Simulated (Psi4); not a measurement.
# PH3 (phosphine), step by step

We compute a structure relaxation (r2SCAN-3c/def2-mTZVPP), then vibrational wavenumbers, then the energy (MP2/cc-pVTZ) of PH3 (phosphine). 

The calculation is run with Psi4 1.11.

**The experiment to reproduce.**

From NIST CCCBDB, for the gas: dipole moment 0.58 D.

The runs below are set against these values where they give the same quantity.

## 1. The system as given

The species is PH3 (4 atoms), meant as a singlet with charge 0. As SMILES, `P`. The coordinates come from a PBE0-D4/def2-TZVP relaxation. The run starts from this shape.

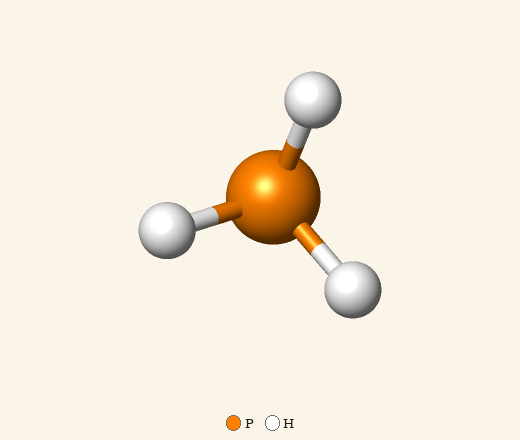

Viewed from a chosen angle; phosphorus orange, hydrogen white.

## 2. A structure relaxation at r2SCAN-3c/def2-mTZVPP (density fitting) (run 1)

run.py

```python
import psi4

psi4.set_memory('1600 MB')
psi4.set_num_threads(1)
psi4.core.set_output_file('output.dat', False)

geom = psi4.geometry("""
0 1
P      0.65384524    -0.61699558    -0.62890085
H      1.19222821    -0.06425069     1.94074873
H     -1.90011962    -1.25288842    -0.10809233
H      0.05423514     1.93413469    -1.20356657
units au
symmetry c1
""")

psi4.set_options(dict(geom_maxiter=60))

e_tot, wfn = psi4.optimize('r2scan-3c', return_wfn=True)
print('E =', round(e_tot, 9))
geom.save_xyz_file('final.xyz', False)
```

Started as:

```bash
$ python run.py
```

output.dat:

```text
gradient() will perform analytic gradient computation.

   => Loading Basis Set <=

    Name: DEF2-MTZVPP
    Role: ORBITAL
    Keyword: BASIS

   => R2SCAN3C: Empirical Dispersion <=

        a1 =       0.420000
        a2 =       5.650000
       alp =      16.000000
        s6 =       1.000000
        s8 =       0.000000
        s9 =       2.000000
        ga =       2.000000
        gc =       1.000000
        wf =       6.000000

         ---------------------------------------------------------
                                   SCF
                              RKS Reference
                        1 Threads,   1525 MiB Core
         ---------------------------------------------------------

  ==> Geometry <==

    Molecular point group: c1
    Full point group: C1

    Geometry (in Bohr), charge = 0, multiplicity = 1:

       Center              X                  Y                   Z               Mass
    ------------   -----------------  -----------------  -----------------  -----------------
         P            0.077525592572    -0.073161661762    -0.074578958560    30.973761998420
         H            0.615908562572     0.479583228238     2.495070621440     1.007825032230
         H           -2.476439267428    -0.709054501762     0.446229561440     1.007825032230
         H           -0.522084507428     2.477968608238    -0.649244678560     1.007825032230

  Running in c1 symmetry.

  Rotational constants: A =      4.44589  B =      4.44523  C =      3.93621 [cm^-1]
  Rotational constants: A = 133284.46665  B = 133264.53536  C = 118004.66820 [MHz]
  Nuclear repulsion =   17.542621848700300

  Charge       = 0
  Multiplicity = 1
  Electrons    = 18
  Nalpha       = 9
  Nbeta        = 9

  ==> Algorithm <==

  SCF Algorithm Type is DF.
  DIIS enabled.
  MOM disabled.
  Fractional occupation disabled.
  Guess Type is SAD.
  Energy threshold   = 1.00e-08
  Density threshold  = 1.00e-08
  Integral threshold = 1.00e-12

  ==> Primary Basis <==

  Basis Set: DEF2-MTZVPP
    Blend: DEF2-MTZVPP
    Number of shells: 20
    Number of basis functions: 42
    Number of Cartesian functions: 44
    Spherical Harmonics?: true
    Max angular momentum: 2

  ==> DFT Potential <==

   => LibXC <=

    Version 7.1.2

   => Composite Functional: R2SCAN3C <=

    Deriv               =              1
    GGA                 =           TRUE
    Meta                =           TRUE

    Exchange Hybrid     =          FALSE
    MP2 Hybrid          =          FALSE

   => Exchange Functionals <=

    1.0000   XC_MGGA_X_R2SCAN

   => Correlation Functionals <=

    1.0000   XC_MGGA_C_R2SCAN

   => LibXC Density Thresholds  <==

    XC_MGGA_C_R2SCAN:  1.00E-15
    XC_MGGA_X_R2SCAN:  1.00E-11

   => Molecular Quadrature <=

    Radial Scheme          =       TREUTLER
    Pruning Scheme         =           NONE
    Nuclear Scheme         =       TREUTLER

    Blocking Scheme        =         OCTREE
    BS radius alpha        =              1
    Pruning alpha          =              1
    Radial Points          =             75
    Spherical Points       =            302
    Total Points           =          87513
    Total Blocks           =            697
    Max Points             =            256
    Max Functions          =             42
    Weights Tolerance      =       1.00E-15

   => Loading Basis Set <=

    Name: (DEF2-MTZVPP AUX)
    Role: JKFIT
    Keyword: DF_BASIS_SCF

  ==> Integral Setup <==

  DFHelper Memory: AOs need 0.003 GiB; user supplied 0.867 GiB.
  SCF_SUBTYPE=INCORE selected. In-core MEM_DF algorithm will be used.
  Using in-core AOs.

  ==> MemDFJK: Density-Fitted J/K Matrices <==

    J tasked:                   Yes
    K tasked:                    No
    wK tasked:                   No
    Memory [MiB]:               887
    Algorithm:                 Core
    Schwarz Cutoff:           1E-12
    Mask sparsity (%):       0.0000
    Fitting Condition:        1E-10

   => Auxiliary Basis Set <=

  Basis Set: (DEF2-MTZVPP AUX)
    Blend: DEF2-UNIVERSAL-JKFIT
    Number of shells: 56
    Number of basis functions: 182
    Number of Cartesian functions: 215
    Spherical Harmonics?: true
    Max angular momentum: 4

  Cached 100.0% of DFT collocation blocks in 0.251 [GiB].

  Minimum eigenvalue in the overlap matrix is 1.4838046027E-02.
  Reciprocal condition number of the overlap matrix is 3.7714623555E-03.
    Using symmetric orthogonalization.

  ==> Pre-Iterations <==

  SCF Guess: Superposition of Atomic Densities via on-the-fly atomic UHF (no occupation information).

   -------------------------
    Irrep   Nso     Nmo
   -------------------------
     A         42      42
   -------------------------
    Total      42      42
   -------------------------

  ==> Iterations <==

                           Total Energy        Delta E     RMS |[F,P]|

   @DF-RKS iter SAD:  -342.82906508768446   -3.42829e+02   0.00000e+00
   @DF-RKS iter   1:  -343.06129703660946   -2.32232e-01   7.36953e-03 DIIS/ADIIS
   @DF-RKS iter   2:  -343.07183109800661   -1.05341e-02   6.23651e-03 DIIS/ADIIS
   @DF-RKS iter   3:  -343.10903475679930   -3.72037e-02   5.96870e-04 DIIS/ADIIS
   @DF-RKS iter   4:  -343.10956142701644   -5.26670e-04   1.04183e-04 DIIS/ADIIS
   @DF-RKS iter   5:  -343.10957612213792   -1.46951e-05   1.18559e-05 DIIS
   @DF-RKS iter   6:  -343.10957628615989   -1.64022e-07   6.58566e-07 DIIS
   @DF-RKS iter   7:  -343.10957628672224   -5.62352e-10   4.76471e-08 DIIS
   @DF-RKS iter   8:  -343.10957628672361   -1.36424e-12   2.69461e-08 DIIS
   @DF-RKS iter   9:  -343.10957628672440   -7.95808e-13   1.67635e-09 DIIS
  Energy and wave function converged.

[... 22 lines left out ...]
    Final Occupation by Irrep:
[... 5 lines left out ...]
  @DF-RKS Final Energy:  -343.10957628672440
[... 3 lines left out ...]
    Nuclear Repulsion Energy =             17.5426218487002998
    One-Electron Energy =                -508.5260432991973403
    Two-Electron Energy =                 172.1507458440635503
    DFT Exchange-Correlation Energy =     -24.2819379017528476
    Empirical Dispersion Energy =           0.0050372214618420
    VV10 Nonlocal Energy =                  0.0000000000000000
    Total Energy =                       -343.1095762867244048
[... 14 lines left out ...]
 Dipole X            :          1.0292307           -1.2197313           -0.1905006
 Dipole Y            :         -0.9712731            1.1510724            0.1797993
 Dipole Z            :         -0.9901718            1.1733711            0.1831994
[... 100 lines left out ...]
    Weights Tolerance      =       1.00E-15
[... 45 lines left out ...]
	                                 ==> Convergence Check <==
[... 1 line left out ...]
	Measures of convergence in internal coordinates in au.
[... 4 lines left out ...]
	   Step    Total Energy     Delta E     Max Force     RMS Force      Max Disp      RMS Disp   ~
[... 1 line left out ...]
	  Convergence Criteria     1.00e-06 *    3.00e-04 *             o    1.20e-03 *             o~
[... 139 lines left out ...]
    Weights Tolerance      =       1.00E-15
[... 62 lines left out ...]
                           Total Energy        Delta E     RMS |[F,P]|
[... 1 line left out ...]
   @DF-RKS iter   0:  -343.10876736934313   -3.43109e+02   5.63379e-05
   @DF-RKS iter   1:  -343.10957566851619   -8.08299e-04   8.33163e-06 DIIS
   @DF-RKS iter   2:  -343.10957572114938   -5.26332e-08   6.12070e-06 DIIS
   @DF-RKS iter   3:  -343.10957577306266   -5.19133e-08   5.92798e-07 DIIS
   @DF-RKS iter   4:  -343.10957577338547   -3.22814e-10   3.66137e-07 DIIS
   @DF-RKS iter   5:  -343.10957577353378   -1.48304e-10   2.47401e-08 DIIS
   @DF-RKS iter   6:  -343.10957577353429   -5.11591e-13   1.13743e-09 DIIS
  Energy and wave function converged.
[... 23 lines left out ...]
    Final Occupation by Irrep:
[... 5 lines left out ...]
  @DF-RKS Final Energy:  -343.10957577353429
[... 3 lines left out ...]
    Nuclear Repulsion Energy =             17.5280515438921149
    One-Electron Energy =                -508.4965703459307633
    Two-Electron Energy =                 172.1348614907004730
    DFT Exchange-Correlation Energy =     -24.2809574871169680
    Empirical Dispersion Energy =           0.0050390249208443
    VV10 Nonlocal Energy =                  0.0000000000000000
    Total Energy =                       -343.1095757735342886
[... 1 line left out ...]
Computation Completed

Properties will be evaluated at   0.000000,   0.000000,   0.000000 [a0]

Properties computed using the SCF density matrix

 Multipole Moments:

 ------------------------------------------------------------------------------------
     Multipole            Electronic (a.u.)      Nuclear  (a.u.)        Total (a.u.)
 ------------------------------------------------------------------------------------

 L = 1.  Multiply by 2.5417464519 to convert [e a0] to [Debye]
 Dipole X            :          1.0304833           -1.2206923           -0.1902090
 Dipole Y            :         -0.9725146            1.1520320            0.1795175
 Dipole Z            :         -0.9912083            1.1741517            0.1829434
 Magnitude           :                                                    0.3191775

 ------------------------------------------------------------------------------------

	total time  =          3 seconds =       0.05 minutes

         ------------------------------------------------------------
                                   SCF GRAD
         ------------------------------------------------------------

  ==> Geometry <==

    Molecular point group: c1
    Full point group: C1

    Geometry (in Bohr), charge = 0, multiplicity = 1:

       Center              X                  Y                   Z               Mass
    ------------   -----------------  -----------------  -----------------  -----------------
         P            0.077586670993    -0.073222654935    -0.074628574027    30.973761998420
         H            0.616563680012     0.479980523519     2.497086494814     1.007825032230
         H           -2.478526342342    -0.709648167893     0.446408517903     1.007825032230
         H           -0.522529689738     2.480039498924    -0.649914662688     1.007825032230

  Nuclear repulsion =   17.528051543892115

  ==> Basis Set <==

  Basis Set: DEF2-MTZVPP
    Blend: DEF2-MTZVPP
    Number of shells: 20
    Number of basis functions: 42
    Number of Cartesian functions: 44
    Spherical Harmonics?: true
    Max angular momentum: 2

  ==> DFJKGrad: Density-Fitted SCF Gradients <==

    Gradient:                    1
    J tasked:                  Yes
    K tasked:                   No
    wK tasked:                  No
    Integrals threads:           1
    Memory [MiB]:             1144
    Schwarz Cutoff:          1E-12
    Fitting Condition:       1E-10

   => Auxiliary Basis Set <=

  Basis Set: (DEF2-MTZVPP AUX)
    Blend: DEF2-UNIVERSAL-JKFIT
    Number of shells: 56
    Number of basis functions: 182
    Number of Cartesian functions: 215
    Spherical Harmonics?: true
    Max angular momentum: 4

  ==> DFT Potential <==

   => LibXC <=

    Version 7.1.2

   => Composite Functional: R2SCAN3C <=

    Deriv               =              1
    GGA                 =           TRUE
    Meta                =           TRUE

    Exchange Hybrid     =          FALSE
    MP2 Hybrid          =          FALSE

   => Exchange Functionals <=

    1.0000   XC_MGGA_X_R2SCAN

   => Correlation Functionals <=

    1.0000   XC_MGGA_C_R2SCAN

   => LibXC Density Thresholds  <==

    XC_MGGA_C_R2SCAN:  1.00E-15
    XC_MGGA_X_R2SCAN:  1.00E-11

   => Molecular Quadrature <=

    Radial Scheme          =       TREUTLER
    Pruning Scheme         =           NONE
    Nuclear Scheme         =       TREUTLER

    Blocking Scheme        =         OCTREE
    BS radius alpha        =              1
    Pruning alpha          =              1
    Radial Points          =             75
    Spherical Points       =            302
    Total Points           =          87557
    Total Blocks           =            701
    Max Points             =            256
    Max Functions          =             42
    Weights Tolerance      =       1.00E-15

  -Total Gradient:
     Atom            X                  Y                   Z
    ------   -----------------  -----------------  -----------------
       1        0.000019102401    -0.000019831204    -0.000022315757
       2        0.000018374169    -0.000023007580    -0.000000360275
       3        0.000007421010    -0.000026728534    -0.000012597952
       4        0.000018776554    -0.000006656864    -0.000021420185

	total time  =          1 seconds =       0.02 minutes

    			-----------------------------------------

    			 OPTKING 3.0: for geometry optimizations

    			        with contributions from

    			-----------------------------------------

	                            ===> Fragment 1 <==

	 Z (Atomic Numbers)          Masses                          Geom
	      15.000000            30.973762          0.07758667 -0.07322265 -0.07462857
	       1.000000             1.007825          0.61656368  0.47998052  2.49708649
	       1.000000             1.007825         -2.47852634 -0.70964817  0.44640852
	       1.000000             1.007825         -0.52252969  2.48003950 -0.64991466

	 - Coordinate -           - BOHR/RAD -       - ANG/DEG -
	 R(1,2)           =         2.685191           1.420942
	 R(1,3)           =         2.685187           1.420940
	 R(1,4)           =         2.685189           1.420941
[... 5 lines of this table left out ...]
	 O(4,1,2,3)       =        -1.491945         -85.482137

	        --- Internal Coordinate Step in ANG or DEG, aJ/ANG or AJ/DEG ---
	-------------------------------------------------------------------------------
	           Coordinate      Previous         Force          Change          New
	           ----------      --------        ------          ------        ------
	               R(1,2)       1.42094       -0.00011       -0.00003       1.42091
	               R(1,3)       1.42094       -0.00009       -0.00003       1.42091
	               R(1,4)       1.42094       -0.00010       -0.00003       1.42091
[... 5 lines of this table left out ...]
	           O(4,1,2,3)     -85.48214       -0.00000       -0.00273     -85.48487
	-------------------------------------------------------------------------------

	                                 ==> Convergence Check <==

	Measures of convergence in internal coordinates in au.

	Criteria marked as inactive (o), active & met (*), and active & unmet ( ).

	----------------------------------------------------------------------------------------------
	   Step    Total Energy     Delta E     Max Force     RMS Force      Max Disp      RMS Disp
	----------------------------------------------------------------------------------------------
	  Convergence Criteria     1.00e-06 *    3.00e-04 *             o    1.20e-03 *             o
	----------------------------------------------------------------------------------------------
	     2    -343.10957577    5.13e-07 *    1.29e-05 *    8.36e-06 o    5.93e-05 *    3.99e-05 o  ~
	----------------------------------------------------------------------------------------------

Next Geometry in Ang
	Fragment 1 (Ang)

	    P   0.0410564400  -0.0387552132  -0.0394806830
	    H   0.3262703198   0.2540126862   1.3213742179
	    H  -1.3115674844  -0.3755036460   0.2362120422
	    H  -0.2765211890   1.3123439136  -0.3438868656

    Final optimized geometry and variables:
    Molecular point group: c1
    Full point group: C1

    Geometry (in Bohr), charge = 0, multiplicity = 1:

    P            0.077586670993    -0.073222654935    -0.074628574027
    H            0.616563680012     0.479980523519     2.497086494814
    H           -2.478526342342    -0.709648167893     0.446408517903
    H           -0.522529689738     2.480039498924    -0.649914662688
```

Standard output:

```text
Some dependencies such as QCElemental have not yet finished migration to pydantic v2. If issues are encountered please downgrade pydantic or upgrade QCElemental as appropriate
	Energy has increased in a minimization.
	Energy ratio indicates iffy step.
	Intrafrag trust radius decreased to  0.125.
Optimizer: Optimization complete!
E = -343.109575774
```

Run time: 14 s. Hardware: 1 thread of AMD EPYC 7R43 (Zen 3), shared host; peak memory 0.48 GiB.

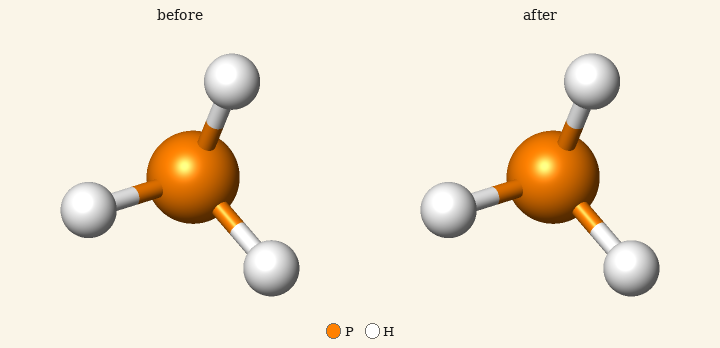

Before and after, at one scale.

After the run. Bond lengths: P1–H2 1.421 Å, P1–H3 1.421 Å, P1–H4 1.421 Å. Angles: H2–P1–H3 93.1°, H2–P1–H4 93.1°, H3–P1–H4 93.1°.

[end of part 1 of 2]
